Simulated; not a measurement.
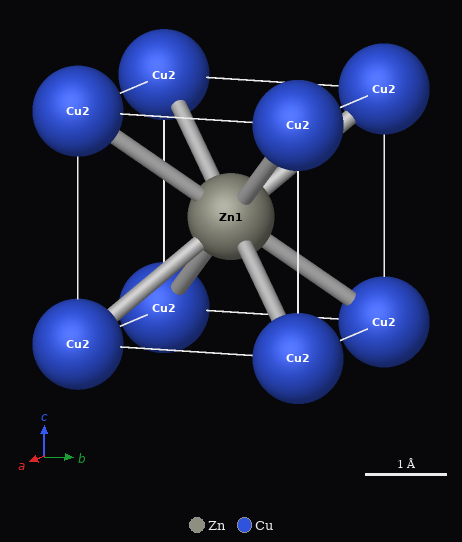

**Figure 1.** The input geometry (ball-and-stick view of the cell of the calculation, seen slightly off an axis; atoms are numbered from 1 in the order of the input). An atom can appear more than once, as a periodic image.

# Run report: ZnCu, single-point calculation

ZnCu (2 atoms in the cell), computed with DFT, PBEsol, plane waves, PAW, no spin polarisation.

The structure derives from an entry of the Crystallography Open Database. Figures and captions count atoms from 1; the log counts them from 0 in places.

## The input
```yaml
crystal:
  lattice:
    - [2.92005310005, 0.0, 0.0]
    - [0.0, 2.92005310005, 0.0]
    - [0.0, 0.0, 2.92005310005]
  atoms:
    - { symbol: Zn, position: [0.5, 0.5, 0.5] }
    - { symbol: Cu, position: [0.0, 0.0, 0.0] }
kpoints:
  mp_grid: { grid: [18, 18, 18] }
scf:
  occupations: { method: fermi_dirac, width: 0.1 }
hamiltonian:
  xc: pbesol
  pseudopotentials: { kind: paw }
output:
  forces: true
  stress: true
  eigenvalues: true
  eigenstates:
    nscf_kmesh: { grid: [20, 20, 20] }
    de_dk: true
    e_range: [-14, 14]
  optics:
    e_range: [0, 20]
    de: 0.2
    sigma: 0.25
    bands: { spectra_wanted_up_to: 20 }
    nscf_kmesh: { grid: [20, 20, 20] }
    drude_damping: 0.03
checkpoint:
  write: ck
  write_wavefunctions: false
```

Hardware: 1 thread of Intel Xeon (Granite Rapids), 64 GiB of memory available, shared host.

Command:
```bash
dft run input.yaml --threads 1 --pin off --max-ram 3072MiB --backend cpu --events-out ev --progress --plain --runs-dir out
```

## Log
```
Engine: dft, x86_64-unknown-linux-gnu
Pseudopotentials: kind: paw
Pseudopotential: Zn, paw, valence charge 12, recommended cutoff 420 eV (normal), Zn.paw
Pseudopotential: Cu, paw, valence charge 19, recommended cutoff 420 eV (normal), Cu.paw
Functional definition: PBEsol
  exchange = pbesol_x
  correlation = pbesol_c
Crystal: 2 atoms, lattice volume = 24.898 Å³
Basis set: ecut = 420 eV, 461 PW (Γ), exchange–correlation on 40×40×40 points (8 copies of the dense FFT grid, shifted against one another)
Bands: 20, of which v1, the nominal top of the filled ones, is band 16 counted from 1 (15 counted from 0)
Symmetry: 48 space group operations
Space group: Pm-3m (ITA 221), of the structure as read, at distance tolerance 2.9e-5 Å
k-points: 220 of 5832
Non-local potential: Zn, projectors of the file, l = 0: 2, l = 1: 2, l = 2: 3, l = 3: 1
Non-local potential: Cu, projectors of the file, l = 0: 3, l = 1: 2, l = 2: 3, l = 3: 1
PAW form: soft (Blöchl's): semilocal exchange-correlation on the pseudo side does not see the compensation charge
PAW frozen core: Zn, regenerated for the run's functional, and the local potential with it (the file was generated under x = pbe(κ = 0.804, μ = 0.2195149727645171), c = pbe(β = 0.06672455060314922))
PAW frozen core: Cu, regenerated for the run's functional, and the local potential with it (the file was generated under x = pbe(κ = 0.804, μ = 0.2195149727645171), c = pbe(β = 0.06672455060314922))
PAW one-centre angular grid: Zn, 590 points (default); XC on 64 Gauss nodes
PAW one-centre angular grid: Cu, 590 points (default); XC on 64 Gauss nodes
Initial density: superposition of atomic densities (neutral atoms: chi_scale 0, normalization atom), corrected by the library's trained network
Initial wavefunctions: pseudopotential atomic-orbital guess
Functional: x = pbesol(κ = 0.804, μ = 0.12345679012345678), c = pbesol(β = 0.046)
SCF iter   1: F=—  HF=-9869.895169 eV  |F-HF|=—  |Δ(HF+E_count)|=         —  Δρ=1.38e-2  dr2=2.54e-2  ethr=1.77e-3  ⟨swp⟩=5.3  Hψ=18673  notcnv=0
preconditioner: auto → none  [metal: Δε(μ)=0.031 eV  Ē_g=12.871 eV  σ=0.100 eV  W_gap=0.08  n_scr=6 (ndim 8)  ℏωp=35.7 eV  f_vac=0.000  D(μ)=0.50/eV (n_scr^D=0)  sad-step TF]
SCF iter   2: F=—  HF=-9869.890217 eV  |F-HF|=—  |Δ(HF+E_count)|=   4.95e-3  Δρ=2.86e-3  dr2=1.30e-3  ethr=8.20e-5  ⟨swp⟩=2.0  Hψ=8279  notcnv=0  defer=25
SCF iter   3: F=—  HF=-9869.889924 eV  |F-HF|=—  |Δ(HF+E_count)|=   2.93e-4  Δρ=9.75e-4  dr2=1.32e-4  ethr=4.18e-6  ⟨swp⟩=1.1  Hψ=4461  notcnv=0  defer=26
SCF iter   4: F=—  HF=-9869.889878 eV  |F-HF|=—  |Δ(HF+E_count)|=   4.57e-5  Δρ=2.01e-4  dr2=5.40e-6  ethr=4.25e-7  ⟨swp⟩=2.0  Hψ=6568  notcnv=0  defer=26
SCF iter   5: F=—  HF=-9869.889867 eV  |F-HF|=—  |Δ(HF+E_count)|=   1.13e-5  Δρ=4.68e-5  dr2=2.37e-7  ethr=1.74e-8  ⟨swp⟩=2.0  Hψ=6855  notcnv=0  defer=26
SCF iter   6: F=—  HF=-9869.889866 eV  |F-HF|=—  |Δ(HF+E_count)|=   1.03e-6  Δρ=4.84e-6  dr2=1.91e-9  ethr=7.63e-10  ⟨swp⟩=2.0  Hψ=7155  notcnv=0  defer=26
SCF iter   7: F=—  HF=-9869.889866 eV  |F-HF|=—  |Δ(HF+E_count)|=   5.98e-9  Δρ=8.53e-7  dr2=1.01e-10  ethr=6.17e-12  ⟨swp⟩=2.2  Hψ=7734  notcnv=0  defer=26
SCF iter   8: F=-9869.889866 eV  HF=-9869.889866 eV  |F-HF|=0.00e0  |Δ(HF+E_count)|=  7.46e-11  Δρ=3.18e-8  dr2=7.92e-14  ethr=1.00e-12  ⟨swp⟩=6.3  Hψ=20710  notcnv=0
SCF 1 converged in 8 iterations: F = -9869.889866 eV  dr2 = 7.92e-14
  greatest PAW one-centre occupation: 1.000 electrons in one spin orbital (limit 2), on the Cu atom at site 1 (counted from 0), in its partial waves of l = 0
NSCF: frozen V_eff on 286 k-points
Optics k sum: 0 of 286 k-points
Optics k sum: 15 of 286 k-points
Optics k sum: 29 of 286 k-points
Optics k sum: 43 of 286 k-points
Optics k sum: 58 of 286 k-points
Optics k sum: 72 of 286 k-points
Optics k sum: 86 of 286 k-points
Optics k sum: 101 of 286 k-points
Optics k sum: 115 of 286 k-points
Optics k sum: 129 of 286 k-points
Optics k sum: 143 of 286 k-points
Optics k sum: 158 of 286 k-points
Optics k sum: 172 of 286 k-points
Optics k sum: 186 of 286 k-points
Optics k sum: 201 of 286 k-points
Optics k sum: 215 of 286 k-points
Optics k sum: 229 of 286 k-points
Optics k sum: 244 of 286 k-points
Optics k sum: 258 of 286 k-points
Optics k sum: 272 of 286 k-points
Optics k sum: 286 of 286 k-points
Optics k sum: 0 of 286 k-points
Optics k sum: 15 of 286 k-points
Optics k sum: 29 of 286 k-points
Optics k sum: 43 of 286 k-points
Optics k sum: 58 of 286 k-points
Optics k sum: 72 of 286 k-points
Optics k sum: 86 of 286 k-points
Optics k sum: 101 of 286 k-points
Optics k sum: 115 of 286 k-points
Optics k sum: 129 of 286 k-points
Optics k sum: 143 of 286 k-points
Optics k sum: 158 of 286 k-points
Optics k sum: 172 of 286 k-points
Optics k sum: 186 of 286 k-points
Optics k sum: 201 of 286 k-points
Optics k sum: 215 of 286 k-points
Optics k sum: 229 of 286 k-points
Optics k sum: 244 of 286 k-points
Optics k sum: 258 of 286 k-points
Optics k sum: 272 of 286 k-points
Optics k sum: 286 of 286 k-points
Optics k sum: 0 of 286 k-points
Optics k sum: 15 of 286 k-points
Optics k sum: 29 of 286 k-points
Optics k sum: 43 of 286 k-points
Optics k sum: 58 of 286 k-points
Optics k sum: 72 of 286 k-points
Optics k sum: 86 of 286 k-points
Optics k sum: 101 of 286 k-points
Optics k sum: 115 of 286 k-points
Optics k sum: 129 of 286 k-points
Optics k sum: 143 of 286 k-points
Optics k sum: 158 of 286 k-points
Optics k sum: 172 of 286 k-points
Optics k sum: 186 of 286 k-points
Optics k sum: 201 of 286 k-points
Optics k sum: 215 of 286 k-points
Optics k sum: 229 of 286 k-points
Optics k sum: 244 of 286 k-points
Optics k sum: 258 of 286 k-points
Optics k sum: 272 of 286 k-points
Optics k sum: 286 of 286 k-points
NSCF: frozen V_eff on 286 k-points
output.optics: what the bands over the 35 summed would add to eps1, eps2 and the energy-loss function is held between a lower and an upper bound (6 Lanczos steps). eps1, eps2 and their loss function (loss_summed_bands) are given on every row as the summed bands alone make them. Along an axis, on a row where the two bounds hold the loss function to about 1 % of the greater of itself and 0.5 % of |1/eps|, its cell (loss_completed) is given, with the completed eps1 and eps2 that it is formed of (a cell that is left empty reads nan in the table and null in the record). The two bounds hold it so along every axis on all 100 rows up to 20.000 eV. The run works to bound the rows up to 20.000 eV and no higher ones: a peak of the loss function over that energy may be left empty with no warning. To have the run work for it, set output.optics.bands.spectra_wanted_up_to to a higher energy. perfect_screening_sum, loss_f_sum_n_eff and, beside carriers, perfect_screening_limit are those of loss_summed_bands: over the bounded function the two sums would run over rows that are not all bounded, and lack what the bands left out lay past the top of the energy grid. Bounded is said of the bands left out alone, which are those that the basis at basis.ecutwfc holds: it says nothing of that cutoff, of the k-point mesh, of what the sum inside its cells errs by (eps2_relative_error), of the factors of all_electron_strengths, nor of how far the SCF is converged. The bands left out are taken at the k-points, and what their mean over the points' cells stands off that by is in neither bound: the run's estimate of it, which the test of a row counts in, is 0.01 % of |eps| at the most among the values given; where the mean stood off by over 0.5 % the points' spread read 0.1 to 3 times that
SCF converged after 8 iterations
Free energy (F): -9869.889866 eV
Harris-Foulkes:  -9869.889866 eV  (|F-HF|=0.00e0)
Internal energy: -9869.873796 eV  (E = F + TS)
E sigma→0 (E₀):  -9869.881831 eV
Entropy (-TS):   -0.016070 eV (-8.035 meV/atom)
Fermi energy:    14.813381 eV
--- Per-component energies (eV) ---
  E_band       = -308.747692
  E_kinetic    = 432.563738
  E_local      = -5729.956983  (includes V_loc(G=0)·N_el)
  E_nonlocal   = 1003.848354
  E_hartree    = 2497.888779
  E_xc         = -226.190073
  E_vxc        = -169.822367  (∫ρ·V_xc dr)
  E_paw        = -3414.518885  (= ΣΔE_a)
  E_vpaw       = -841.157866  (= ΣTr[D̂ρ^β])
  E_aug_tail   = -0.000114  (compensation charges beyond the density's cutoff)
  E_ewald      = -4434.512169
  E_core_change = 1.003557  (= ΣΔE_core)
  E_smearing   = -0.016070  (= −TS)
  E_closure    = -0.000000  (closes the sum)
  Σ components = -9869.889866   (vs F -9869.889866, Δ=0.00e0)
--- Forces (eV/Å), atoms counted from 1 ---
  atom   1  Zn     0.00000000     0.00000000     0.00000000
  atom   2  Cu    -0.00000000     0.00000000    -0.00000000
  max |Σ_I F_I| component: 5.63e-29 eV/Å
--- Stress (GPa, compression-positive) ---
       -1.534390       0.000000       0.000000
        0.000000      -1.534390       0.000000
       -0.000000       0.000000      -1.534390
  P = ⅓ Tr σ = -1.5344 GPa (-15.344 kbar)
--- Band table (eV; the first three rows and the last of 220) ---
  k-point 0: bands = ["-97.9260", "-55.4462", "-55.4462", "-55.4462", "4.2154", "6.9228", "6.9228", "7.6687", "7.6687", "7.6687", "11.1841", "11.1841", "12.0660", "12.0660", "12.0660", "21.0451", "21.0451", "21.0451", "26.2056", "26.2056"]
  k-point 1: bands = ["-97.9260", "-55.4465", "-55.4462", "-55.4462", "4.2724", "6.9301", "6.9356", "7.6634", "7.6634", "7.6714", "11.1800", "11.1896", "12.0454", "12.0454", "12.0635", "20.4800", "21.1334", "21.1334", "26.2345", "26.5669"]
  k-point 2: bands = ["-97.9260", "-55.4475", "-55.4461", "-55.4461", "4.4424", "6.9511", "6.9730", "7.6484", "7.6484", "7.6794", "11.1682", "11.2035", "11.9871", "11.9871", "12.0561", "19.2435", "21.3943", "21.3943", "26.3218", "26.9165"]
  k-point 219: bands = ["-97.9242", "-55.4556", "-55.4556", "-55.4556", "7.0483", "7.0483", "7.0483", "7.9946", "7.9946", "10.4042", "10.4042", "10.4042", "12.3350", "12.3350", "18.8089", "19.1639", "19.1639", "19.1639", "19.4068", "19.4068"]
--- Fermi surface from the table of eigenstates, both spin states counted (twice the sheets' area in a run without spin) ---
  How far the three rows differ hints at the mesh's error and does not bound it.
  reading                E - E_F (eV)   area (Å⁻²)  resistivity times mean free path along x, y, z (Ω·m²), under one mean free path over the surface
  by tetrahedra               -0.0065       43.189  7.0786e-16  7.0786e-16  7.0786e-16
  by the states' slopes       -0.0063       41.497  7.3672e-16  7.3672e-16  7.3672e-16
  on every second point       -0.0103       42.420  7.2069e-16  7.2069e-16  7.2069e-16
```

## Summary

```csv
quantity,value
outcome,converged
space group (tolerance 0.01 Å),Pm-3m (221)
electrons treated,31
free energy,−9869.8899 eV
Fermi energy,14.813 eV
pressure,−1.53 GPa
largest force (length of the vector),under 0.001 eV/Å
wall time,69 s
peak memory,1.3 GiB
```

## Remarks

Settings chosen away from the usual ones: kpoints.mp_grid.grid = [18, 18, 18], hamiltonian.xc = "pbesol". The program warns: the optical spectrum is taken on partly filled bands.
